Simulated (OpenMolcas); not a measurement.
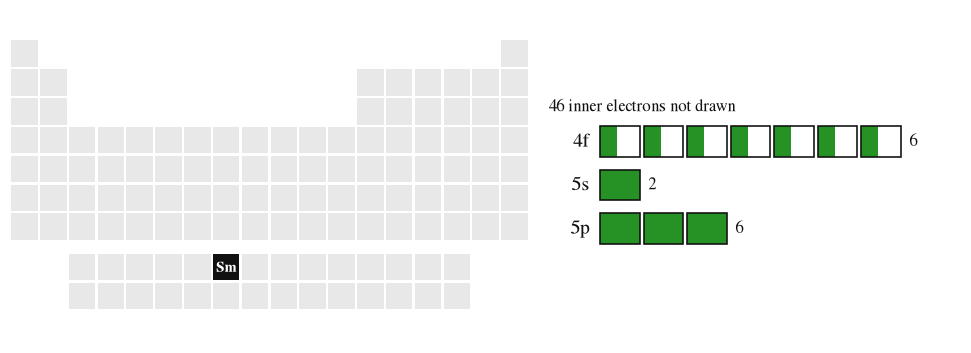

Left, the place of samarium in the periodic table; right, the outer shells of the leading configuration of the lowest level: a box for each of the 2l + 1 orbitals, shaded by the share of the shell that is filled, with the electron count at the right.

## Multiconfigurational calculation for Sm²⁺ (part 1 of 2)

Sm²⁺, among 6 point charges of −1 e at 2.3 Å, octahedron (Oh), whose field is part of the energies. Computed at this level: state-averaged CASSCF, active space 6 electrons in the shell 4f, basis ANO-RCC-VDZP, DKH2 scalar Hamiltonian, spin-orbit coupling by RASSI with atomic mean-field integrals (OpenMolcas).

## Input file
```
&GATEWAY
Coord
1

Sm 0.0 0.0 0.0
Basis=ANO-RCC-VDZP
Group=XYZ
NoMove
AngMom=0.0 0.0 0.0
AMFI
XField
3 Angstrom 0
2.300000 0.000000 0.000000 -1.000000
0.000000 2.300000 0.000000 -1.000000
0.000000 0.000000 2.300000 -1.000000
&SEWARD
&RASSCF
FileOrb=start.orb
Symmetry=1
Spin=7
nActEl=6 0 0
Inactive=15 12
Ras2=0 7
CIRoot=7 7 1
SDav=7
CIMx=300
Iter=120 100
PrWF=0.3
OrbListing=Nothing
MaxOrb=0
>>> COPY $Project.JobIph JOB001
&RASSCF
FileOrb=start.orb
Symmetry=1
Spin=5
nActEl=6 0 0
Inactive=15 12
Ras2=0 7
CIRoot=140 140 1
SDav=140
CIMx=300
Iter=120 100
PrWF=0.3
OrbListing=Nothing
MaxOrb=0
CIOnly
>>> COPY $Project.JobIph JOB002
&RASSCF
FileOrb=start.orb
Symmetry=1
Spin=3
nActEl=6 0 0
Inactive=15 12
Ras2=0 7
CIRoot=162 162 1
SDav=588
CIMx=300
Iter=120 100
PrWF=0.3
OrbListing=Nothing
MaxOrb=0
CIOnly
>>> COPY $Project.JobIph JOB003
&RASSCF
FileOrb=start.orb
Symmetry=1
Spin=1
nActEl=6 0 0
Inactive=15 12
Ras2=0 7
CIRoot=162 162 1
SDav=490
CIMx=300
Iter=120 100
PrWF=0.3
OrbListing=Nothing
MaxOrb=0
CIOnly
>>> COPY $Project.JobIph JOB004
&RASSI
NrOfJobIphs=3 7 86 75
1 2 3 4 5 6 7
1 2 3 4 5 6 7 8 9 10 11 12 13 14 15 16 17 18 19 20 21 22 23 24 25 26 27
28 29 30 31 32 33 34 35 36 37 38 39 40 41 42 43 44 45 46 47 48 49 50 51
52 53 54 55 56 57 58 59 60 61 62 63 64 65 66 67 68 69 70 71 72 73 74 75
76 77 78 79 80 81 82 83 84 85 86
1 2 3 4 5 6 7 8 9 10 11 12 13 14 15 16 17 18 19 20 21 22 23 24 25 26 27
28 29 30 31 32 33 34 35 36 37 38 39 40 41 42 43 44 45 46 47 48 49 50 51
52 53 54 55 56 57 58 59 60 61 62 63 64 65 66 67 68 69 70 71 72 73 74 75
IphNames
JOB001
JOB002
JOB003
EJob
SpinOrbit
DIPRint=1.0
SOCoupling=1000.0
Subsets=2
Property=9
'ANGMOM' 1 'ANGMOM' 2 'ANGMOM' 3 'MLTPL  1' 1 'MLTPL  1' 2 'MLTPL  1' 3
'AMFI' 1 'AMFI' 2 'AMFI' 3
SOProperty=3
'ANGMOM' 1 'ANGMOM' 2 'ANGMOM' 3
```

The file start.orb holds starting orbitals from an earlier step. A driver script formed the levels outside the program, from RASSI's spin-orbit matrix and the active-space energies, averaged over the components of each term or state.

Run as:
```bash
OMP_NUM_THREADS=1 MOLCAS_MEM=2252 MOLCAS_PROJECT=a pymolcas a.inp > a.log  # once for each step of the input, in one work folder
```

## The program's output (extracts)
```
--- SEWARD ---
Basis set label: SM.ANO-RCC...7S6P4D2F1G.

      Electronic valence basis set:
      ------------------
      Associated Effective Charge  62.000000 au
      Associated Actual Charge     62.000000 au
      Nuclear Model: Point charge

      Shell  nPrim  nBasis  Cartesian Spherical Contaminant
         s      25       7        X
         p      22       6        X
         d      15       4                 X
         f      11       2                 X
         g       4       1                 X
                  Relativistic Douglas-Kroll-Hess integrals:
                    - DKH order of Hamiltonian: 2
                    - DKH order of Properties : 0
                  Atomic mean-field integrals
--- RASSCF ---
Wave function specifications:
      -----------------------------

      Number of closed shell electrons          54
      Number of electrons in active shells       6
      Max number of holes in RAS1 space          0
      Max nr of electrons in RAS3 space          0
      Number of inactive orbitals               27
      Number of active orbitals                  7
      Number of secondary orbitals              34
      Spin quantum number                      3.0
      State symmetry                             1
Orbital specifications:
      -----------------------

      Symmetry species                           1   2
                                                ag  au
      Frozen orbitals                            0   0
      Inactive orbitals                         15  12
      Active orbitals                            0   7
      RAS1 orbitals                              0   0
      RAS2 orbitals                              0   7
      RAS3 orbitals                              0   0
      Secondary orbitals                        21  13
      Deleted orbitals                           0   0
      Number of basis functions                 36  32
      Number of CSFs                             7
      Number of root(s) required                 7
      Iter CI   SX   CI       RASSCF       Energy    max ROT     max BLB   max BLB  Level Ln srch  Step   QN
          iter iter root      energy       change     param      element    value   shift minimum  type update
 Nr of preliminary CI iterations:   1
      Total energies have been shifted. Add               -10000.00 au
        1   1    8    0  -420.63429102    0.00E+00   2.72E-02   10  23 1  5.49E-02*  0.59   0.00    SX    NO
        2   1    8    0  -420.63954166   -5.25E-03* -1.49E-02    9  25 2  3.76E-02*  0.49   0.00    SX    NO
        3   1    8    0  -420.64111349   -1.57E-03* -1.04E-02   10  23 1  2.32E-02*  0.56   0.00    SX    NO
        4   1    8    0  -420.64180812   -6.95E-04* -6.45E-03   10  23 1 -1.56E-02*  0.52   0.00    SX    NO
        5   1    8    0  -420.64207906   -2.71E-04*  2.61E-03   11  24 1  1.02E-02*  0.54   0.60    QN   YES
        6   1    6    0  -420.64229520   -2.16E-04* -2.30E-04   11  24 2  3.31E-04*  0.53   1.03    QN   YES
        7   1    6    0  -420.64229585   -6.45E-07* -1.03E-04   11  21 2  1.73E-04*  0.53   1.45    LS   YES
        8   1    6    0  -420.64229592   -6.80E-08* -4.03E-05   11  21 2  1.29E-04*  0.53   1.00    QN   YES
        9   1    5    0  -420.64229596   -4.83E-08*  9.56E-06   11  21 2  2.58E-05   0.53   1.23    QN   YES
       10   1    4    0  -420.64229597   -1.83E-09  -6.52E-07   12  29 2 -2.90E-06   0.53   1.02    QN   YES
      Convergence after 10 iterations
       11   1    4    0  -420.64229597   -2.36E-11  -6.52E-07   12  29 2 -8.96E-07   0.53   1.02    QN   YES
      Natural orbitals and occupation numbers for root  1
      sym 2:   0.000000   1.000000   1.000000   1.000000   1.000000   1.000000   1.000000
      Natural orbitals and occupation numbers for root  2
      sym 2:   1.000000   1.000000   1.000000   1.000000   1.000000   0.000000   1.000000
      Natural orbitals and occupation numbers for root  3
      sym 2:   1.000000   1.000000   1.000000   1.000000   0.000000   1.000000   1.000000
::    RASSCF root number  1 Total energy: -10420.64341818
::    RASSCF root number  2 Total energy: -10420.64341818
::    RASSCF root number  3 Total energy: -10420.64341818
::    RASSCF root number  4 Total energy: -10420.64181041
::    RASSCF root number  5 Total energy: -10420.64181041
::    RASSCF root number  6 Total energy: -10420.64181041
::    RASSCF root number  7 Total energy: -10420.64038599
--- RASSCF ---
Wave function specifications:
      -----------------------------

      Number of closed shell electrons          54
      Number of electrons in active shells       6
      Max number of holes in RAS1 space          0
      Max nr of electrons in RAS3 space          0
      Number of inactive orbitals               27
      Number of active orbitals                  7
      Number of secondary orbitals              34
      Spin quantum number                      2.0
      State symmetry                             1
Orbital specifications:
      -----------------------

      Symmetry species                           1   2
                                                ag  au
      Frozen orbitals                            0   0
      Inactive orbitals                         15  12
      Active orbitals                            0   7
      RAS1 orbitals                              0   0
      RAS2 orbitals                              0   7
      RAS3 orbitals                              0   0
      Secondary orbitals                        21  13
      Deleted orbitals                           0   0
      Number of basis functions                 36  32
      Number of CSFs                           140
      Number of root(s) required               140
      Iter CI   SX   CI       RASSCF       Energy    max ROT     max BLB   max BLB  Level Ln srch  Step   QN
          iter iter root      energy       change     param      element    value   shift minimum  type update
 Nr of preliminary CI iterations:   1
        1   1    0    0-10420.44214916    0.00E+00   0.00E+00   14  27 2 -1.80E-02*  0.00   0.00    SX    NO
      Natural orbitals and occupation numbers for root  1
      sym 2:   0.762349   0.897768   0.917424   0.762577   0.910534   0.838020   0.911327
      Natural orbitals and occupation numbers for root  2
      sym 2:   0.917420   0.897770   0.762577   0.911312   0.910552   0.762347   0.838022
      Natural orbitals and occupation numbers for root  3
      sym 2:   0.911108   0.897949   0.762348   0.911128   0.838249   0.916867   0.762350
::    RASSCF root number  1 Total energy: -10420.54394539
::    RASSCF root number  2 Total energy: -10420.54394539
::    RASSCF root number  3 Total energy: -10420.54394539
::    RASSCF root number  4 Total energy: -10420.54335546
::    RASSCF root number  5 Total energy: -10420.54335546
::    RASSCF root number  6 Total energy: -10420.53061617
::    RASSCF root number  7 Total energy: -10420.53061617
::    RASSCF root number  8 Total energy: -10420.53061617
::    RASSCF root number  9 Total energy: -10420.53045398
::    RASSCF root number 10 Total energy: -10420.53045398
::    RASSCF root number 11 Total energy: -10420.52997810
::    RASSCF root number 12 Total energy: -10420.52997810
::    RASSCF root number 13 Total energy: -10420.52997810
::    RASSCF root number 14 Total energy: -10420.52927106
::    RASSCF root number 15 Total energy: -10420.52927106
::    RASSCF root number 16 Total energy: -10420.52927106
::    RASSCF root number 17 Total energy: -10420.52782084
::    RASSCF root number 18 Total energy: -10420.52782084
::    RASSCF root number 19 Total energy: -10420.52774755
::    RASSCF root number 20 Total energy: -10420.52774755
::    RASSCF root number 21 Total energy: -10420.52774755
::    RASSCF root number 22 Total energy: -10420.52762675
::    RASSCF root number 23 Total energy: -10420.52474233
::    RASSCF root number 24 Total energy: -10420.52447959
::    RASSCF root number 25 Total energy: -10420.52447959
::    RASSCF root number 26 Total energy: -10420.52447959
::    RASSCF root number 27 Total energy: -10420.52426467
::    RASSCF root number 28 Total energy: -10420.52426467
::    RASSCF root number 29 Total energy: -10420.52329832
::    RASSCF root number 30 Total energy: -10420.52329832
--- RASSCF ---
Wave function specifications:
      -----------------------------

      Number of closed shell electrons          54
      Number of electrons in active shells       6
      Max number of holes in RAS1 space          0
      Max nr of electrons in RAS3 space          0
      Number of inactive orbitals               27
      Number of active orbitals                  7
      Number of secondary orbitals              34
      Spin quantum number                      1.0
      State symmetry                             1
Orbital specifications:
      -----------------------

      Symmetry species                           1   2
                                                ag  au
      Frozen orbitals                            0   0
      Inactive orbitals                         15  12
      Active orbitals                            0   7
      RAS1 orbitals                              0   0
      RAS2 orbitals                              0   7
      RAS3 orbitals                              0   0
      Secondary orbitals                        21  13
      Deleted orbitals                           0   0
      Number of basis functions                 36  32
      Number of CSFs                           588
      Number of root(s) required               162
      Iter CI   SX   CI       RASSCF       Energy    max ROT     max BLB   max BLB  Level Ln srch  Step   QN
          iter iter root      energy       change     param      element    value   shift minimum  type update
 Nr of preliminary CI iterations:   1
        1   1    0    0-10420.43589782    0.00E+00   0.00E+00   14  27 2 -2.02E-02*  0.00   0.00    SX    NO
      Natural orbitals and occupation numbers for root  1
      sym 2:   0.885985   0.857515   0.832229   0.880819   0.878505   0.836012   0.828934
      Natural orbitals and occupation numbers for root  2
      sym 2:   0.829351   0.857112   0.881251   0.885518   0.878584   0.832029   0.836156
      Natural orbitals and occupation numbers for root  3
      sym 2:   0.836602   0.855584   0.883967   0.881359   0.880173   0.831536   0.830780
::    RASSCF root number  1 Total energy: -10420.46028861
::    RASSCF root number  2 Total energy: -10420.46028861
::    RASSCF root number  3 Total energy: -10420.46028861
::    RASSCF root number  4 Total energy: -10420.45551405
::    RASSCF root number  5 Total energy: -10420.45551405
::    RASSCF root number  6 Total energy: -10420.45551405
::    RASSCF root number  7 Total energy: -10420.45548109
::    RASSCF root number  8 Total energy: -10420.45548109
::    RASSCF root number  9 Total energy: -10420.45548109
::    RASSCF root number 10 Total energy: -10420.45539321
::    RASSCF root number 11 Total energy: -10420.45529104
::    RASSCF root number 12 Total energy: -10420.45529104
::    RASSCF root number 13 Total energy: -10420.45529104
::    RASSCF root number 14 Total energy: -10420.45528228
::    RASSCF root number 15 Total energy: -10420.45528228
::    RASSCF root number 16 Total energy: -10420.45527455
::    RASSCF root number 17 Total energy: -10420.45527455
::    RASSCF root number 18 Total energy: -10420.45527455
::    RASSCF root number 19 Total energy: -10420.45486861
::    RASSCF root number 20 Total energy: -10420.45486861
::    RASSCF root number 21 Total energy: -10420.45486861
::    RASSCF root number 22 Total energy: -10420.45479625
::    RASSCF root number 23 Total energy: -10420.45479625
::    RASSCF root number 24 Total energy: -10420.45473914
::    RASSCF root number 25 Total energy: -10420.45473914
::    RASSCF root number 26 Total energy: -10420.45473914
::    RASSCF root number 27 Total energy: -10420.45198481
::    RASSCF root number 28 Total energy: -10420.45187827
::    RASSCF root number 29 Total energy: -10420.45187827
::    RASSCF root number 30 Total energy: -10420.45187827
--- RASSCF ---
Wave function specifications:
      -----------------------------

      Number of closed shell electrons          54
      Number of electrons in active shells       6
      Max number of holes in RAS1 space          0
      Max nr of electrons in RAS3 space          0
      Number of inactive orbitals               27
      Number of active orbitals                  7
      Number of secondary orbitals              34
      Spin quantum number                      0.0
      State symmetry                             1
Orbital specifications:
      -----------------------

      Symmetry species                           1   2
                                                ag  au
      Frozen orbitals                            0   0
      Inactive orbitals                         15  12
      Active orbitals                            0   7
      RAS1 orbitals                              0   0
      RAS2 orbitals                              0   7
      RAS3 orbitals                              0   0
      Secondary orbitals                        21  13
      Deleted orbitals                           0   0
      Number of basis functions                 36  32
      Number of CSFs                           490
      Number of root(s) required               162
      Iter CI   SX   CI       RASSCF       Energy    max ROT     max BLB   max BLB  Level Ln srch  Step   QN
          iter iter root      energy       change     param      element    value   shift minimum  type update
 Nr of preliminary CI iterations:   1
        1   1    0    0-10420.38875136    0.00E+00   0.00E+00   14  27 2 -2.44E-02*  0.00   0.00    SX    NO
      Natural orbitals and occupation numbers for root  1
      sym 2:   0.836417   0.850269   0.880160   0.880160   0.880160   0.836417   0.836417
      Natural orbitals and occupation numbers for root  2
      sym 2:   0.629697   0.951290   1.053209   1.053209   1.053209   0.629680   0.629706
      Natural orbitals and occupation numbers for root  3
      sym 2:   1.047145   0.971114   1.028488   0.950622   1.047154   0.003608   0.951868
::    RASSCF root number  1 Total energy: -10420.42255069
::    RASSCF root number  2 Total energy: -10420.41953082
::    RASSCF root number  3 Total energy: -10420.41953041
::    RASSCF root number  4 Total energy: -10420.41953041
::    RASSCF root number  5 Total energy: -10420.41953041
::    RASSCF root number  6 Total energy: -10420.41953020
::    RASSCF root number  7 Total energy: -10420.41953020
::    RASSCF root number  8 Total energy: -10420.41853742
::    RASSCF root number  9 Total energy: -10420.41853742
::    RASSCF root number 10 Total energy: -10420.41853742
::    RASSCF root number 11 Total energy: -10420.41849901
::    RASSCF root number 12 Total energy: -10420.41849901
::    RASSCF root number 13 Total energy: -10420.41849901
::    RASSCF root number 14 Total energy: -10420.41805248
::    RASSCF root number 15 Total energy: -10420.41797234
::    RASSCF root number 16 Total energy: -10420.41797234
::    RASSCF root number 17 Total energy: -10420.41797234
::    RASSCF root number 18 Total energy: -10420.41793686
::    RASSCF root number 19 Total energy: -10420.41793686
::    RASSCF root number 20 Total energy: -10420.41776419
::    RASSCF root number 21 Total energy: -10420.41776419
::    RASSCF root number 22 Total energy: -10420.41776419
::    RASSCF root number 23 Total energy: -10420.41774971
::    RASSCF root number 24 Total energy: -10420.41774971
::    RASSCF root number 25 Total energy: -10420.41774971
::    RASSCF root number 26 Total energy: -10420.41771358
::    RASSCF root number 27 Total energy: -10420.41379644
::    RASSCF root number 28 Total energy: -10420.41379644
::    RASSCF root number 29 Total energy: -10420.41379644
::    RASSCF root number 30 Total energy: -10420.41370422
```

(Continued in part 2.) Outcome of the run: converged.

Run time: the OpenMolcas run behind this took 88 s of wall time on one thread (processor not recorded).
